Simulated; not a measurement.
# H₂Cl+ (singlet): correlated methods under varied settings at distance Cl1–H2 = 1.310 Å

What do other methods and options give for H₂Cl+ (singlet) at this geometry, and how long do they take?

Method: the settings change from run to run; program: unnamed code, Gaussian basis.

14 further runs of the same task are left out: 9 that didn't finish, 5 set aside as unsound or not needed. Runs told in other sessions of the task aren't counted.

## (1) What is computed

The geometry derives from a PBE0/def2-TZVP stationary point (not a proven minimum). One bond is set to the value named and the two fragments are kept rigid.

3 atoms, charge 1, spin multiplicity 1.

Atoms are counted from 1 here; the program's logs count them from 0.

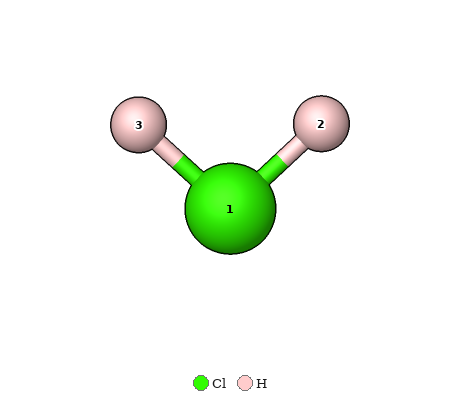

The geometry (chlorine green, hydrogen pink); atoms are numbered from 1 in the order of the file.

## (2) HF/def2-SVP

File in.yaml:

```yaml
crystal:
  periodic: [false, false, false]
  atoms:
    - {symbol: Cl, position_ang: [0.000000, -0.047824, 0.000000]}
    - {symbol: H, position_ang: [0.000000, 0.841077, -0.962656]}
    - {symbol: H, position_ang: [0.000000, 0.841077, 0.962656]}
basis:
  gaussian: {orbitals: def2-SVP, point_charges: [{charge: -0.50, position_ang: [3.510, 0.770, -0.716]}]}
total_charge: 1
magnetization: {spin_polarized: true, initial_magnetization: 0}
hamiltonian: {xc: hf}
output: {orbitals: {seedname: orbitals}}
```

Run with:

```bash
$ dft run in.yaml --threads 1 --pin off --events-out ev --progress --plain --max-ram 2393MiB
```

The program printed:

```text
Functional definition: HF
  name "HF"
  cite "Fock, Z. Phys. 61, 126 (1930) doi:10.1007/BF01340294"
  parent pbe
  exchange = exact_x
  correlation = 0
264 factors; integrals over basis functions are off by at most 1.0e-3 eV
mean field evaluation 1: about -12522.4118 eV, gradient 1.3e1 eV
mean field evaluation 2: about -12522.4139 eV, gradient 1.3e1 eV
mean field evaluation 4: about -12523.4019 eV, gradient 8.9e-1 eV
mean field evaluation 8: about -12523.4111 eV, gradient 7.8e-6 eV
mean field -12523.41114833 eV, -460.2268710282 hartree, gradient 3.8e-5 eV, S^2 0.000000; 0 other end points of the search recorded, 0 dependent functions left out
reference -12523.41114833 eV, -460.2268710282 hartree; 9, 9 occupied and 19, 19 virtual orbitals, 264 factors
Total energy: -12523.41114833 eV, -460.2268710282 hartree
```

Wall time 0.09 s (1 thread of INTEL XEON PLATINUM 8581C at 2.10GHz, shared host).

From the report: ⟨S²⟩ of the determinant 0.000 (pure singlet: 0.00).

## (3) HF/6-31++G**

File in.yaml:

```yaml
crystal:
  periodic: [false, false, false]
  atoms:
    - {symbol: Cl, position_ang: [0.000000, -0.047824, 0.000000]}
    - {symbol: H, position_ang: [0.000000, 0.841077, -0.962656]}
    - {symbol: H, position_ang: [0.000000, 0.841077, 0.962656]}
basis:
  gaussian: {orbitals: "6-31++G**"}
total_charge: 1
magnetization: {spin_polarized: false}
hamiltonian: {xc: hf}
scf: {lower_state_search: off}
output: {orbitals: {seedname: orbitals}}
```

The command is unchanged.

The program printed:

```text
Functional definition: HF
  name "HF"
  cite "Fock, Z. Phys. 61, 126 (1930) doi:10.1007/BF01340294"
  parent pbe
  exchange = exact_x
  correlation = 0
these checks for a lower state are left out or cut short: stability, starts, cluster_reference, orbital_swaps, neighbouring_geometries, increment
311 factors; integrals over basis functions are off by at most 8.1e-4 eV
mean field evaluation 1: about -12523.7182 eV, gradient 1.9e1 eV
mean field evaluation 2: about -12523.7211 eV, gradient 1.9e1 eV
mean field evaluation 4: about -12524.8392 eV, gradient 1.3e0 eV
mean field evaluation 8: about -12524.8486 eV, gradient 4.3e-4 eV
mean field -12524.84864123 eV, -460.2796979180 hartree, gradient 2.0e-6 eV, S^2 0.000000; 0 other end points of the search recorded, 0 dependent functions left out
reference -12524.84864123 eV, -460.2796979180 hartree; 9, 9 occupied and 26, 26 virtual orbitals, 311 factors
Total energy: -12524.84864123 eV, -460.2796979180 hartree
Checks for a lower state left out: stability, starts, cluster_reference, orbital_swaps, neighbouring_geometries, increment
```

Run time: 0.12 s. Hardware: 1 thread of INTEL XEON PLATINUM 8581C at 2.10GHz, shared host.

## (4) MRCISD+Q(2,2)/6-31G

File in.yaml:

```yaml
crystal:
  periodic: [false, false, false]
  atoms:
    - {symbol: Cl, position_ang: [0.000000, -0.047824, 0.000000]}
    - {symbol: H, position_ang: [0.000000, 0.841077, -0.962656]}
    - {symbol: H, position_ang: [0.000000, 0.841077, 0.962656]}
basis:
  gaussian: {orbitals: 6-31G}
total_charge: 1
correlation: {method: fic_mrcisd_q, electrons: outside_noble_gas, active_space: {window: {electrons: 2, orbitals: 2}, states: [{multiplicity: 1, weights: [1, 1, 0.5]}]}}
```

The command is unchanged.

The program printed, shortened:

```text
Functional definition: HF
  name "HF"
  cite "Fock, Z. Phys. 61, 126 (1930) doi:10.1007/BF01340294"
  parent pbe
[...]
326 factors; integrals over basis functions are off by at most 6.4e-8 eV
[...]
mean field -12523.21369665 eV, -460.2196148129 hartree, gradient 5.7e-7 eV, S^2 0.000000; 0 other end points of the search recorded, 0 dependent functions left out
reference -12523.21369665 eV, -460.2196148129 hartree; 9, 9 occupied and 8, 8 virtual orbitals, 326 factors
state -12522.95175173 eV, -460.2099885146 hartree
state -12513.75739969 eV, -459.8721023093 hartree
state -12499.45093207 eV, -459.3463493213 hartree
contracted CI cycle   1: correlation 0.00000000 eV, 0.0000000000 hartree, residual 1.04e1 eV
contracted CI cycle   2: correlation -1.97354981 eV, -0.0725266179 hartree, residual 1.94e0 eV
contracted CI cycle   3: correlation -2.06094100 eV, -0.0757381848 hartree, residual 4.17e-1 eV
[...]
contracted CI cycle  39: correlation -4.93598931 eV, -0.1813942614 hartree, residual 2.64e-5 eV
contracted CI cycle  40: correlation -4.93598931 eV, -0.1813942614 hartree, residual 1.30e-5 eV
contracted CI cycle  41: correlation -4.93598931 eV, -0.1813942614 hartree, residual 3.49e-5 eV
contracted CI cycle  42: correlation -4.93598931 eV, -0.1813942614 hartree, residual 5.77e-6 eV
state -12498.84347428 eV, -459.3240256594 hartree; corrected -12508.09745367 eV, -459.6641031296 hartree
state -12522.87267701 eV, -460.2070825723 hartree; corrected -12525.12341188 eV, -460.2897955532 hartree
state -12513.32775716 eV, -459.8563132374 hartree; corrected -12515.45010489 eV, -459.9343080781 hartree
state -12498.84347428 eV, -459.3240256594 hartree; corrected -12508.09745367 eV, -459.6641031296 hartree
WARN: the results are in doubt because another end's mean lies 0.325 eV lower, and its corrected mean 0.022 eV higher
Total energy: -12517.84889745 eV, -460.0224620784 hartree
In doubt: another end's mean lies 0.325 eV lower, and its corrected mean 0.022 eV higher
```

Run time: 0.75 s. Hardware: 1 thread of INTEL XEON PLATINUM 8581C at 2.10GHz, shared host.

From the report: 2 determinants; active occupations (of the averaged states) 1.20, 0.80. Mind the lines of doubt at the end of the log.

## (5) CISDTQ/6-31G

File in.yaml:

```yaml
crystal:
  periodic: [false, false, false]
  atoms:
    - {symbol: Cl, position_ang: [0.000000, -0.047824, 0.000000]}
    - {symbol: H, position_ang: [0.000000, 0.841077, -0.962656]}
    - {symbol: H, position_ang: [0.000000, 0.841077, 0.962656]}
basis:
  gaussian: {orbitals: 6-31G}
total_charge: 1
correlation: {active_space: {ras: {orbitals: [4, 0, 8], electrons: 8, max_holes: 4, max_particles: 4}, fixed_orbitals: true}}
scf: {lower_state_search: off}
output: {forces: true}
```

The command is unchanged.

The program printed, shortened:

```text
Functional definition: HF
  name "HF"
  cite "Fock, Z. Phys. 61, 126 (1930) doi:10.1007/BF01340294"
  parent pbe
[...]
204 factors; integrals over basis functions are off by at most 3.4e-4 eV
[...]
mean field -12523.21361578 eV, -460.2196118407 hartree, gradient 5.6e-7 eV, S^2 0.000000; 0 other end points of the search recorded, 0 dependent functions left out
reference -12523.21361578 eV, -460.2196118407 hartree; 9, 9 occupied and 8, 8 virtual orbitals, 204 factors
state -12525.08907786 eV, -460.2885338012 hartree
[...]
Total energy: -12525.08907786 eV, -460.2885338012 hartree
Atom 0 at     0.000000    -0.047824     0.000000 Å, force     0.000000    -0.726485     0.000000 eV/Å
Atom 1 at     0.000000     0.841077    -0.962656 Å, force    -0.000000     0.363243    -0.944506 eV/Å
Atom 2 at     0.000000     0.841077     0.962656 Å, force    -0.000000     0.363243     0.944506 eV/Å
Dipole moment:    -0.000000     0.584218    -0.000000 e Å
Checks for a lower state left out: starts, cluster_reference, orbital_swaps, neighbouring_geometries, increment
```

Wall time 0.54 s (1 thread of INTEL XEON PLATINUM 8581C at 2.10GHz, shared host).

From the report: 13,751 determinants.

## (6) BCCD(T) on UHF/6-31G

Changes to in.yaml since step 5:

```diff
@@ -9,4 +9,5 @@
 total_charge: 1
-correlation: {active_space: {ras: {orbitals: [4, 0, 8], electrons: 8, max_holes: 4, max_particles: 4}, fixed_orbitals: true}}
-scf: {lower_state_search: off}
+magnetization: {spin_polarized: true, initial_magnetization: 0}
+correlation: {method: bccd_t, electrons: outside_noble_gas}
+accuracy: high
 output: {forces: true}
```

The command is unchanged.

The program printed, shortened:

```text
Functional definition: HF
  name "HF"
  cite "Fock, Z. Phys. 61, 126 (1930) doi:10.1007/BF01340294"
  parent pbe
[...]
335 factors; integrals over basis functions are off by at most 4.2e-9 eV
[...]
mean field -12523.21369665 eV, -460.2196148129 hartree, gradient 2.4e-8 eV, S^2 0.000000; 1 other end points of the search recorded, 0 dependent functions left out
5 core orbitals not correlated: weight in the atoms' cores, before any rotation towards them, 1.000 or more for the frozen orbitals, at most 0.000 for the correlated occupied ones
reference -12523.21369665 eV, -460.2196148129 hartree; 4, 4 occupied and 8, 8 virtual orbitals, 335 factors
second order -1.50844129 eV of doubles, -0.00000000 eV of singles
cycle   1  -1.74867456 eV  change   -2.4e-1 eV  update   3.9e-2
[...]
cycle  17  -1.85688779 eV  change   5.9e-10 eV  update  2.2e-10
perturbative correction -0.01623165 eV, -0.0005965020 hartree
[...]
Total energy: -12525.08681609 eV, -460.2884506825 hartree
Atom 0 at     0.000000    -0.047824     0.000000 Å, force     0.000000    -0.721939    -0.000000 eV/Å
Atom 1 at     0.000000     0.841077    -0.962656 Å, force    -0.000000     0.360970    -0.942068 eV/Å
Atom 2 at     0.000000     0.841077     0.962656 Å, force     0.000000     0.360970     0.942068 eV/Å
Dipole moment:    -0.000000     0.584403    -0.000000 e Å
```

It took 0.6 s on 1 thread of INTEL XEON PLATINUM 8581C at 2.10GHz, shared host.

From the report: ⟨S²⟩ of the determinant 0.000 (pure singlet: 0.00); correlation -1.8731 eV; largest double amplitude 0.06.

## (7) NEVPT4(SD)(8,5)/6-31++G**

File in.yaml:

```yaml
crystal:
  periodic: [false, false, false]
  atoms:
    - {symbol: Cl, position_ang: [0.000000, -0.047824, 0.000000]}
    - {symbol: H, position_ang: [0.000000, 0.841077, -0.962656]}
    - {symbol: H, position_ang: [0.000000, 0.841077, 0.962656]}
basis:
  gaussian: {orbitals: "6-31++G**"}
total_charge: 1
correlation: {method: fic_nevpt4_sd, electrons: valence, active_space: {window: {electrons: 8, orbitals: 5}, states: [{multiplicity: 1, weights: [1, 1, 1]}, {multiplicity: 3, weights: [1]}], root: 1}}
scf: {lower_state_search: full}
```

Launched as before.

The program printed, shortened:

```text
Functional definition: HF
  name "HF"
  cite "Fock, Z. Phys. 61, 126 (1930) doi:10.1007/BF01340294"
  parent pbe
[...]
570 factors; integrals over basis functions are off by at most 1.1e-7 eV
[...]
mean field -12524.84865276 eV, -460.2796983415 hartree, gradient 2.1e-6 eV, S^2 0.000000; 0 other end points of the search recorded, 0 dependent functions left out
reference -12524.84865276 eV, -460.2796983415 hartree; 9, 9 occupied and 26, 26 virtual orbitals, 570 factors
state -12524.99503271 eV, -460.2850777054 hartree
state -12515.95467164 eV, -459.9528505640 hartree
state -12511.87989461 eV, -459.8031052699 hartree
state -12524.99503271 eV, -460.2850777054 hartree; corrected -12529.41043808 eV, -460.4473408602 hartree
state -12515.95467164 eV, -459.9528505640 hartree; corrected -12520.41699427 eV, -460.1168378958 hartree
state -12511.87989461 eV, -459.8031052699 hartree; corrected -12516.66037457 eV, -459.9787846683 hartree
state -12516.57395943 eV, -459.9756089707 hartree
state -12516.57395943 eV, -459.9756089707 hartree; corrected -12520.91220483 eV, -460.1350365483 hartree
Total energy: -12520.41699427 eV, -460.1168378958 hartree
```

Run time: 0.88 s. Hardware: 1 thread of INTEL XEON PLATINUM 8581C at 2.10GHz, shared host.

From the report: 17 determinants; active occupations (of the averaged states) 2.00, 1.99, 1.75, 1.50, 0.76.

## (8) CASSCF(10,7)/6-31G

File in.yaml:

```yaml
crystal:
  periodic: [false, false, false]
  atoms:
    - {symbol: Cl, position_ang: [0.000000, -0.047824, 0.000000]}
    - {symbol: H, position_ang: [0.000000, 0.841077, -0.962656]}
    - {symbol: H, position_ang: [0.000000, 0.841077, 0.962656]}
basis:
  gaussian: {orbitals: 6-31G, fitting: {mean_field: def2-universal-jkfit}}
total_charge: 1
correlation: {active_space: {window: {electrons: 10, orbitals: 7}, states: [{multiplicity: 1, weights: [1, 0.5, 1]}]}}
scf: {lower_state_search: off}
output: {forces: true}
```

Launched as before.

The program printed, shortened:

```text
Functional definition: HF
  name "HF"
  cite "Fock, Z. Phys. 61, 126 (1930) doi:10.1007/BF01340294"
  parent pbe
[...]
164 factors; integrals over basis functions are off by at most 7.3e-2 eV
[...]
mean field -12523.21351638 eV, -460.2196081879 hartree, gradient 2.0e-6 eV, S^2 0.000000; 0 other end points of the search recorded, 0 dependent functions left out
reference -12523.21351638 eV, -460.2196081879 hartree; 9, 9 occupied and 8, 8 virtual orbitals, 164 factors
state -12523.94658576 eV, -460.2465479907 hartree
state -12514.55464570 eV, -459.9014005597 hartree
state -12514.35054845 eV, -459.8939001242 hartree
[...]
Total energy: -12518.22978283 eV, -460.0364593579 hartree
Atom 0 at     0.000000    -0.047824     0.000000 Å, force     0.000000    -6.604742    -0.000000 eV/Å
Atom 1 at     0.000000     0.841077    -0.962656 Å, force    -0.000000     3.302371    -4.176296 eV/Å
Atom 2 at     0.000000     0.841077     0.962656 Å, force     0.000000     3.302371     4.176296 eV/Å
Dipole moment:    -0.000000     0.284225    -0.000000 e Å
Checks for a lower state left out: stability, starts, cluster_reference, orbital_swaps, neighbouring_geometries, increment
```

Run time: 0.12 s. Hardware: 1 thread of INTEL XEON PLATINUM 8581C at 2.10GHz, shared host.

From the report: 441 determinants; active occupations (of the averaged states) 2.00, 2.00, 1.98, 1.97, 1.40, 0.42, 0.24.

## (9) CASCI(2,7)/def2-SVP

File in.yaml:

```yaml
crystal:
  periodic: [false, false, false]
  atoms:
    - {symbol: Cl, position_ang: [0.000000, -0.047824, 0.000000]}
    - {symbol: H, position_ang: [0.000000, 0.841077, -0.962656]}
    - {symbol: H, position_ang: [0.000000, 0.841077, 0.962656]}
basis:
  gaussian: {orbitals: def2-SVP}
total_charge: 1
correlation: {active_space: {window: {electrons: 2, orbitals: 7}, fixed_orbitals: true}}
```

The command is unchanged.

The program printed:

```text
Functional definition: HF
  name "HF"
  cite "Fock, Z. Phys. 61, 126 (1930) doi:10.1007/BF01340294"
  parent pbe
  exchange = exact_x
  correlation = 0
264 factors; integrals over basis functions are off by at most 1.0e-3 eV
mean field evaluation 1: about -12520.5058 eV, gradient 1.8e1 eV
mean field evaluation 2: about -12520.5080 eV, gradient 1.8e1 eV
mean field evaluation 4: about -12521.4894 eV, gradient 1.3e0 eV
mean field evaluation 8: about -12521.4983 eV, gradient 2.8e-4 eV
mean field -12521.49834087 eV, -460.1565766507 hartree, gradient 2.5e-6 eV, S^2 0.000000; 0 other end points of the search recorded, 0 dependent functions left out
reference -12521.49834087 eV, -460.1565766507 hartree; 9, 9 occupied and 19, 19 virtual orbitals, 264 factors
state -12521.60489682 eV, -460.1604925096 hartree
Total energy: -12521.60489682 eV, -460.1604925096 hartree
```

It took 0.09 s on 1 thread of INTEL XEON PLATINUM 8581C at 2.10GHz, shared host.

From the report: 21 determinants; active occupations 1.99, 0.00, 0.00, 0.00, 0.00, 0.00, 0.00.

## (10) CCSDT on UHF/aug-cc-pVDZ

File in.yaml:

```yaml
crystal:
  periodic: [false, false, false]
  atoms:
    - {symbol: Cl, position_ang: [0.000000, -0.047824, 0.000000]}
    - {symbol: H, position_ang: [0.000000, 0.841077, -0.962656]}
    - {symbol: H, position_ang: [0.000000, 0.841077, 0.962656]}
basis:
  gaussian: {orbitals: aug-cc-pVDZ, fitting: {mean_field: def2-universal-jkfit}}
total_charge: 1
magnetization: {spin_polarized: true, initial_magnetization: 0}
correlation: {method: ccsdt, electrons: outside_noble_gas}
scf: {lower_state_search: full}
```

Same command.

The program printed, shortened:

```text
Functional definition: HF
  name "HF"
  cite "Fock, Z. Phys. 61, 126 (1930) doi:10.1007/BF01340294"
  parent pbe
[...]
164 factors; integrals over basis functions are off by at most 3.7e-1 eV
[...]
mean field -12525.57735929 eV, -460.3064778127 hartree, gradient 3.9e-7 eV, S^2 0.000000; 0 other end points of the search recorded, 0 dependent functions left out
5 core orbitals not correlated: weight in the atoms' cores, before any rotation towards them, 1.000 or more for the frozen orbitals, at most 0.000 for the correlated occupied ones
reference -12525.57735929 eV, -460.3064778127 hartree; 4, 4 occupied and 36, 36 virtual orbitals, 164 factors
second order -4.35939593 eV of doubles, -0.00000000 eV of singles
cycle   1  -4.78159935 eV  change   -4.2e-1 eV  update   4.8e-2
[...]
cycle  11  -5.03782534 eV  change   -4.7e-7 eV  update   3.3e-7
Total energy: -12530.61518463 eV, -460.4916144793 hartree
```

Run time: 2.7 s. Hardware: 1 thread of INTEL XEON PLATINUM 8581C at 2.10GHz, shared host.

From the report: ⟨S²⟩ of the determinant 0.000 (pure singlet: 0.00); correlation -5.0378 eV; T1 0.007; largest double amplitude 0.05.

## (11) All runs side by side

Where basis and cores are those of an earlier FCI/6-31G run (-12525.0903 eV), and the records show the same count of frozen orbitals and kind of state, the miss against it is given; a blank cell means that this couldn't be shown. † marks a result that the program doubts.

```csv
level,correlated,functions,energy (eV),from FCI (meV),time
HF/def2-SVP (beside a point charge),,28,-12523.4111,,0.09 s
HF/6-31++G**,,35,-12524.8486,,0.12 s
"MRCISD+Q(2,2)/6-31G (mean of several states) †",outside noble gas,17,-12517.8489,,0.75 s
CISDTQ/6-31G,outside noble gas,17,-12525.0891,1.2,0.54 s
BCCD(T) on UHF/6-31G,outside noble gas,17,-12525.0868,3.5,0.6 s
"NEVPT4(SD)(8,5)/6-31++G** (excited root 1 of an average)",valence,35,-12520.4170,,0.88 s
"CASSCF(10,7)/6-31G (mean of several states)",,17,-12518.2298,,0.12 s
"CASCI(2,7)/def2-SVP",,28,-12521.6049,,0.09 s
CCSDT on UHF/aug-cc-pVDZ,outside noble gas,45,-12530.6152,,2.7 s
```

## (12) Summary of results

| quantity | value |
| --- | --- |
| runs | 9 |
| quickest | HF/def2-SVP (beside a point charge), 0.09 s |
| slowest | CCSDT on UHF/aug-cc-pVDZ, 2.7 s |

**Reading.** Total energies in different bases, with other cores or another treatment of relativity can't be set against each other. CCSDT on UHF/aug-cc-pVDZ took 30 times as long as HF/def2-SVP (beside a point charge); the jobs differ in more than the method. Among the correlated runs with a miss given, it spans +1 to +3 meV.

Hardware for the timed runs behind this: one thread of Intel Xeon Platinum 8581C. The machines were shared, and the program was a development build.
